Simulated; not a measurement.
# Cs₂Se: phonon dispersion

Cs₂Se, cubic, space group Fm3̄m (No. 225), a = 8.125 Å. The phonons were computed with LDA by linear response on a 2 × 2 × 2 mesh of wavevectors (a plane-wave cutoff of 420 eV and 10 × 10 × 10 k-points), at the computed lattice constants. The density of states beside it is slightly smoothed.

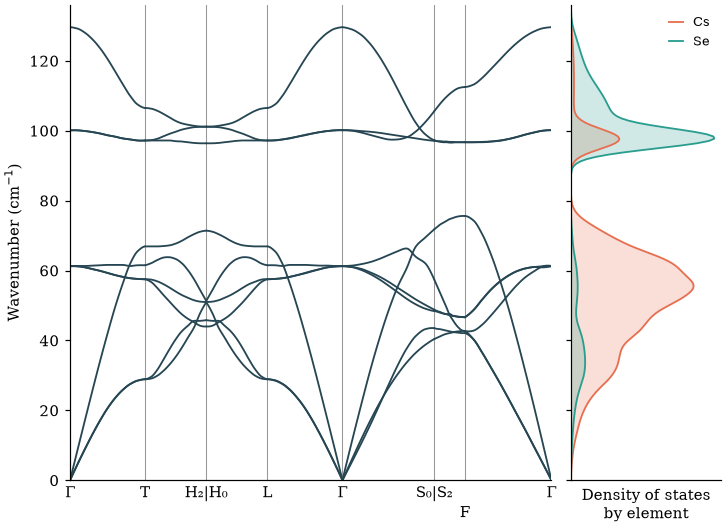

## Read from the plot

1. What is the highest frequency on the path, in cm⁻¹ and in THz?
2. What is the widest gap in the spectrum on these lines?
3. Which of the acoustic branches coincide along a line from Γ?
4. How many atoms does the primitive cell hold, judging by the number of branches?

## Answers

1. 130 cm⁻¹, which is 3.89 THz.
2. It runs from 75.6 to 96.4 cm⁻¹, with six branches below it.
3. Along Γ–T, for example, the two lowest branches coincide: they are the transverse acoustic pair, which reaches 28.9 cm⁻¹ at T.
4. Three: there are 9 branches, three for each atom.

Cs has most of the kinetic energy under the gap (about 90 %), Se over it (about 80 %). The LO–TO splitting is included. It puts the highest mode at Γ, approached from T, at 130 cm⁻¹; without it all modes there would lie at 100 cm⁻¹ or below.

The structure is taken as given: this run doesn't tell whether it is the form that the compound takes at room conditions.

Cost of the run (DFPT phonons, LDA, Cs2Se, 3 atoms, k-mesh 10×10×10, cutoff 420 eV, q-mesh 2×2×2): 7.1 min of wall time on 4 threads of Arm Neoverse V2, shared host.
